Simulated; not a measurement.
# Band structure of SiO₂

Stishovite (SiO₂) in the tetragonal space group P4₂/mnm, with a = 4.177 Å and c = 2.665 Å. The bands below were calculated with the PBE functional (a plane-wave cutoff of 420 eV and 6 × 6 × 8 k-points). Dots are the computed points. Zero is the top of the valence band.

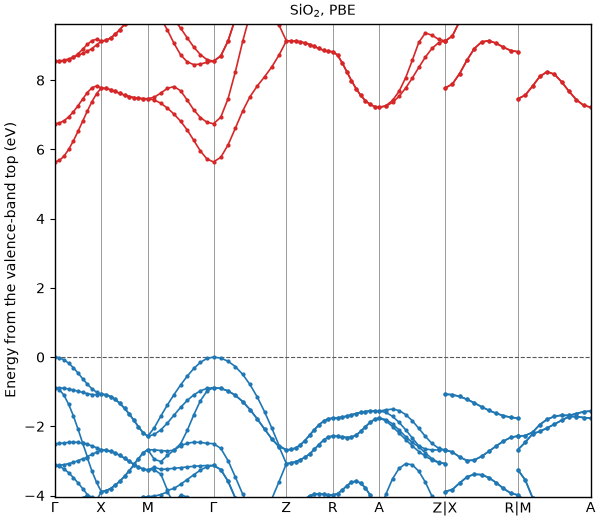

**Where on the path is the highest filled state?** At Γ.

**Where does the lowest empty state lie?** At Γ.

**Is the gap on this path direct, and how large is it?** Direct, 5.64 eV.

PBE as a rule gives too small a gap, so the measured one is probably larger.

Cost of the run (SCF and bands, PBE, SiO2, 6 atoms, k-mesh 6×6×8, cutoff 420 eV): 9.5 s of wall time on 1 × NVIDIA H100 80GB HBM3 (shared by up to 6 runs) with 3 threads of AMD EPYC 7R13 (Zen 3), shared host.
